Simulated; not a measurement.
# H_i (bond centre, by O) (+1) in a 96-atom cell of HfO2 (P2_1/c), part 2 of 2

Wanted: the geometry of H_i (bond centre, by O) at charge +1 in HfO2 (P2_1/c), and the states that it brings. We take a cell of 96 host atoms with 1 H put in.

Plane-wave PAW DFT, r2SCAN; relaxation and single points of a defect supercell at fixed charge in a uniform background.

So far: The structure; Relaxation, r2SCAN.

## (3) Levels and charges at this geometry

Level of this step: plane-wave PAW DFT, r2SCAN; single point of a charged defect supercell on the structure relaxed with r2SCAN; PAW set soft_1.

Defect states can disperse in a cell of this size, so the energy is taken again at a 2×2×2 shifted mesh, on the relaxed structure. This run also reports how far each state near the gap is spread.

The sampling is now a 2×2×2 shifted mesh.

File qp1.point/input.yaml:

```yaml
crystal:
  checkpoint: "../qp1.relax.run"
  host: checkpoint
total_charge: 1
basis:
  ecutwfc: 500
  xc_grid: 2
hamiltonian:
  xc: r2scan
  pseudopotentials: { kind: paw, paw: { folder: soft_1 } }
kpoints:
  mp_grid: { grid: [2, 2, 2], shift: [0.5, 0.5, 0.5] }
scf:
  occupations: { method: fermi_dirac, width: 0.01 }
  max_iter: 100
output:
  forces: true
  eigenvalues: true
  charged_corrections:
    epsilon: [[5.04, 0.0, 0.14], [0.0, 5.07, 0.0], [0.14, 0.0, 4.75]]
    static_epsilon: [[20.65, 0.0, 1.35], [0.0, 18.84, 0.0], [1.35, 0.0, 15.26]]
    defect_position: [0.586124, 0.656826, 0.38854]
  eigenstates: { localisation: true }
  populations: true
  band_densities: [{ bands: [v1, v1] }, { bands: [c1, c1] }]
  write_density: true
  write_potential: true
  volumetric_format: npy
  elf: true
checkpoint:
  read: "../qp1.relax.run"
  write: "../qp1.point.run"
  compress: false
  write_wavefunctions: false
  write_every: 100000
```

Run with:

```
$ dft run input.yaml --threads 6 --pin off --max-ram 37683MiB --backend cuda --events-out ev --progress --plain --runs-dir out
```

Numbers of over 12 decimals in the logs are rounded to 6 here.

What it wrote:

```text
[...]
crystal.checkpoint: the structure is that of <dir>, a `relax` run, at its step 14: its result, under r2scan at a charge of 1 e; 97 atoms read, 0 with a starting moment; crystal.structure_sha256 for this input is
[...]
GPU FFT provider: cuFFT
GPU libraries: cuBLAS 13.8.2, cuFFT 12.4.0, cuSOLVER 12.3.4
Crystal: 97 atoms, lattice volume = 1107.655 Å³
Basis set: ecut = 500 eV, 28081 PW (Γ), exchange–correlation on 150×160×160 points (8 copies of the dense FFT grid, shifted against one another)
Bands: 730, of which v1, the nominal top of the filled ones, is band 608 counted from 1 (607 counted from 0)
Symmetry: 1 space group operations
[...]
k-points: 4 of 8 (time reversal used)
[...]
Stability of the state it starts from, as read at its close in the unpolarized treatment: not read negative (Ritz values of 1 − χ₀K, real part plus size of imaginary part, from 1.1 to 1.5, by its mixing steps under no symmetry)
[...]
GPU buffer pool allocated for 480000 grid points (all kernels)
[...]
SCF iter   4: F=-540099.575655 eV  HF=-540099.575655 eV  |F-HF|=6.98e-9  |Δ(HF+E_count)|=   1.40e-9  Δρ=1.70e-6  dr2=2.12e-8  dr2_τ=1.85e-9  ethr=8.22e-12  ⟨swp⟩=10.2  Hψ=28581  notcnv=0
SCF 1 converged in 4 iterations: F = -540099.575655 eV  dr2 = 2.12e-8
[...]
SCF converged after 4 iterations
Free energy (F): -540099.575655 eV
[...]
Internal energy: -540099.575655 eV  (E = F + TS)
E sigma→0 (E₀):  -540099.575655 eV
Fermi energy:    14.913024 eV
[...]
--- Forces (eV/Å), atoms counted from 1 ---
  atom   1  Hf     0.00744397    -0.01257344     0.00223197
  atom   2  Hf    -0.00043294    -0.00244897     0.00688833
  [... 32 atoms left out ...]
  atom  35  O      0.00335113    -0.00946240    -0.00122706
  [... 37 atoms left out ...]
  atom  73  Hf    -0.00414545     0.01034732     0.00354184
  [... 3 atoms left out ...]
  atom  77  O     -0.00386166    -0.00863304    -0.01153446
  atom  78  O     -0.00058193     0.00373915    -0.00494305
  [... 2 atoms left out ...]
  atom  81  O      0.00960005    -0.00259971     0.00083330
  [... 2 atoms left out ...]
  atom  84  O      0.00305416     0.00059261    -0.00420576
  [... 3 atoms left out ...]
  atom  88  Hf    -0.00694292    -0.00468261    -0.00599162
  [... 2 atoms left out ...]
  atom  91  O      0.00327800    -0.00730071    -0.00229671
  [... 1 atom left out ...]
  atom  93  O      0.00535823    -0.00142177     0.00222671
  [... 3 atoms left out ...]
  atom  97  H     -0.00160190     0.00078906     0.00376291
  max |Σ_I F_I| component: 1.32e-3 eV/Å
[...]
F Makov-Payne    = n/a  (the rows are of the electrons' constant alone; dft place-levels tells what screens the charge)
[...]
--- Band table (eV) ---
[...]
[... further k-points left out ...]
--- Löwdin populations: 97 sites ---
  site symbol       q [e]
     0     Hf     24.4923
     1     Hf     24.4956
  [... 32 atoms left out ...]
    34      O      6.6847
  [... 37 atoms left out ...]
    72     Hf     24.4724
  [... 3 atoms left out ...]
    76      O      6.7108
    77      O      6.7244
  [... 2 atoms left out ...]
    80      O      6.6852
  [... 2 atoms left out ...]
    83      O      6.6593
  [... 3 atoms left out ...]
    87     Hf     24.4811
  [... 2 atoms left out ...]
    90      O      6.7306
  [... 1 atom left out ...]
    92      O      6.6849
  [... 3 atoms left out ...]
    96      H      0.6182
  spilling = 0.002697 (of n_electrons = 1216.000000)
--- Band densities, each state counted as filled ---
  window                                       electrons  max residual (eV)  cut levels
  bands: [v1, v1]                               2.000000             4.7e-9           0
  bands: [c1, c1]                               2.000000             7.5e-5           0
```

Elapsed: 18 s, on 1 × NVIDIA H100 80GB HBM3 with 6 threads of AMD EPYC 7R13 (Zen 3), shared host; peak memory 4 GiB; 67 s of CPU time.

Under r2SCAN at a 2×2×2 shifted mesh the largest force component on this structure is 0.02 eV/Å.

From eigenstates.tsv, first k-point; energies on the run's zero. The participation number counts the atoms that a state is spread over, of 97; bands count from 0.

| spin | band | energy (eV) | occupation | participation | largest share on | share |
| --- | --- | --- | --- | --- | --- | --- |
| both | 602 | 12.152 | 2.00 | 41.5 | O10 | 0.05 |
| both | 603 | 12.186 | 2.00 | 43.5 | O57 | 0.05 |
| both | 604 | 12.249 | 2.00 | 61.3 | O34 | 0.03 |
| both | 605 | 12.291 | 2.00 | 37.9 | O33 | 0.04 |
| both | 606 | 12.466 | 2.00 | 20.6 | O23 | 0.08 |
| both | 607 | 12.514 | 2.00 | 23.6 | O24 | 0.06 |
| both | 608 | 17.369 | 0.00 | 52.5 | Hf2 | 0.06 |
| both | 609 | 17.456 | 0.00 | 60.8 | Hf14 | 0.03 |
| both | 610 | 17.595 | 0.00 | 66.9 | Hf49 | 0.03 |
| both | 611 | 17.700 | 0.00 | 44.3 | Hf73 | 0.08 |
| both | 612 | 17.735 | 0.00 | 49.6 | Hf2 | 0.08 |

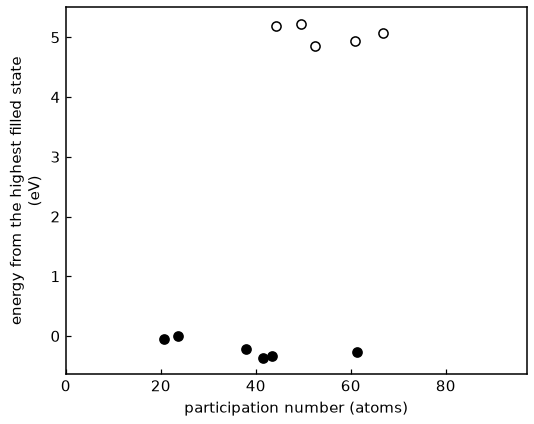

States next to the filling edge at the first k-point: energy against spread. Filled marks are occupied, open marks empty.

Under r2SCAN at the first k-point of a 2×2×2 shifted mesh, the highest filled state is spread over 24 of 97 atoms, and the lowest empty one, 4.85 eV above it, is spread over 53 of 97 atoms.

Valence electrons by atom (Löwdin), nearest atoms first, with the excess over far atoms of the same element, which can also hold differences between inequivalent host sites (the log counts sites from 0):

| atom | distance from the centre (Å) | electrons | excess |
| --- | --- | --- | --- |
| O84 | 1.06 | 6.659 | -0.035 |
| Hf73 | 1.15 | 24.472 | -0.010 |
| H97 | 1.69 | 0.618 | - |
| O91 | 2.11 | 6.731 | 0.036 |
| O35 | 2.19 | 6.685 | -0.010 |
| O81 | 2.28 | 6.685 | -0.009 |
| O78 | 2.59 | 6.724 | 0.030 |
| Hf88 | 2.72 | 24.481 | -0.002 |

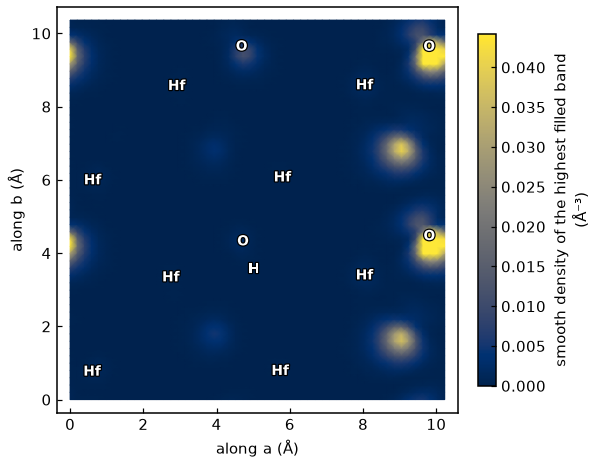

Smooth density of the highest filled band in the ab plane at fractional z = 0.389, through the centre, with atoms of Hf and O and H within 0.45 Å of it.

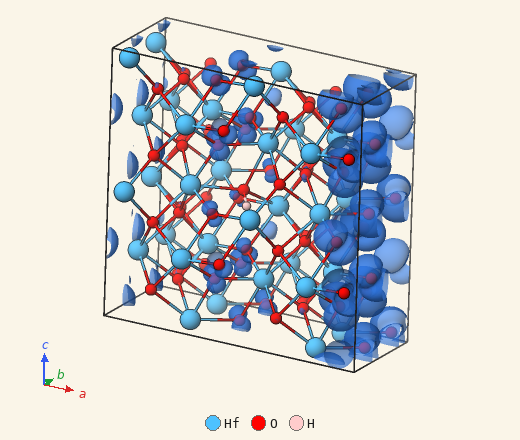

Surface of smooth density of the highest filled band = 0.0077 Å⁻³, which holds about 70 % of the integral of its size.

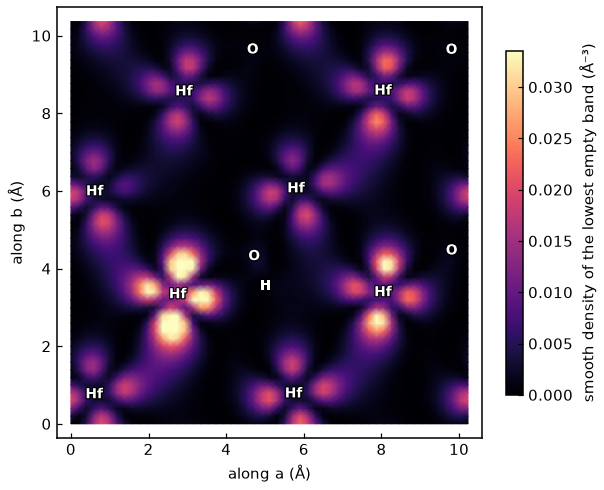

Smooth density of the lowest empty band in the ab plane at fractional z = 0.389, through the centre, with atoms of Hf and O and H within 0.45 Å of it.

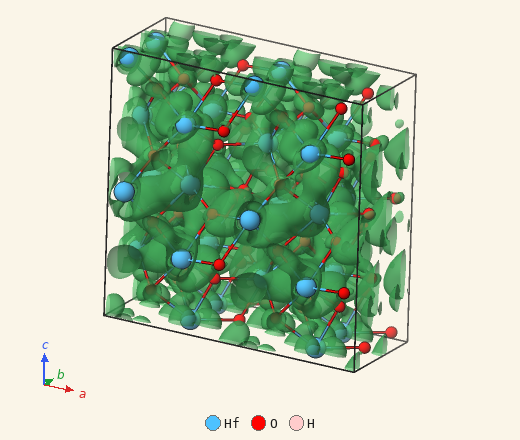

Surface of smooth density of the lowest empty band = 0.0022 Å⁻³, which holds about 70 % of the integral of its size.

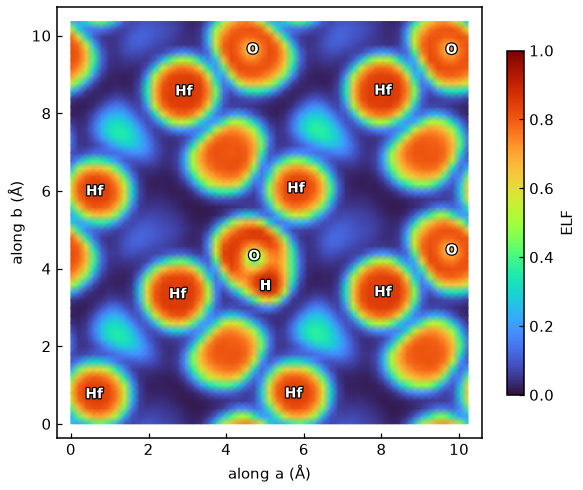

ELF in the ab plane at fractional z = 0.389, through the centre, with atoms of Hf and O and H within 0.45 Å of it. It is the smooth field of the valence electrons, not physical close to the nuclei.

From the caveats of place-levels on the r2SCAN run of this state at a 2×2×2 shifted mesh, each cut to its opening words:

- charge +1: it parts from the run at its places by a charge that spreads by about 4.8 Å along one vector (1.7 Å or more is wide), by its potential at epsilon [[5.04, 0, [...]
- charge +1: its displacements don't fall off away from the defect: farther atoms stand 0.013 Å off the host's places

## (4) Summary of results

```
charge                                                                 : +1
total moment                                                           : none, the run has no spin polarisation
energy gained in the first finished relaxation of this state as set up : 21.08 eV, from the start as set up
largest displacement from the places given at the start                : 1.69 Å
neighbours of H97                                                      : O 0.98, O 1.94, O 2.28, Hf 2.36, O 2.50, Hf 2.62, Hf 2.64 Å
highest filled state at the first k-point                              : spread over 24 of 97 atoms
lowest empty state at the first k-point                                : 4.85 eV above it, spread over 53 of 97 atoms
```

What this shows: At charge +1 the cell relaxes by 21.08 eV from its start (a figure that depends in part on that start) in its first finished relaxation; after the last one (r2SCAN) atoms stand up to 1.69 Å from the places given at the start; at the first k-point the highest filled state is spread over 24 of 97 atoms and the lowest empty one lies 4.85 eV above it. place-levels (r2SCAN) holds charge +1 at 0 μB, and puts (+1/0) at 4.60 eV above the valence top, with a gap of 4.60 eV. The energy fell by 21.081 eV from the randomly displaced start; against the sites as typed, H97 ends farthest off, by 1.69 Å, once the mean shift is taken out. H97 ends 1.69 Å from where it was put, so the defect's name tells the start alone. Against a neutral run at the same places, place-levels reads the difference in charge as wide (4.82 Å where it is widest against the cell, wide from 1.75 Å); the carrier so read can be that of either run. Limits: r2SCAN makes the gap too small and tends to spread out bound carriers; spin–orbit coupling, which can matter with heavy atoms, is left out.

[Logs are printed without paths, hosts, clocks, repeated set-up lines and the standing remarks that a program may print on its own settings, such as how far it seeks lower states.]

[Hosts, paths, dates, database ids (printed as entryN), source tags and the programs' standing remarks are cut or masked in the printed files.]

[A defect's name tells the site on which it was built; relaxed atoms can leave that site.]

[For some hosts the program warned that the k-mesh of the response run may be too coarse for force constants and the static dielectric constant; such warnings are not shown here.]
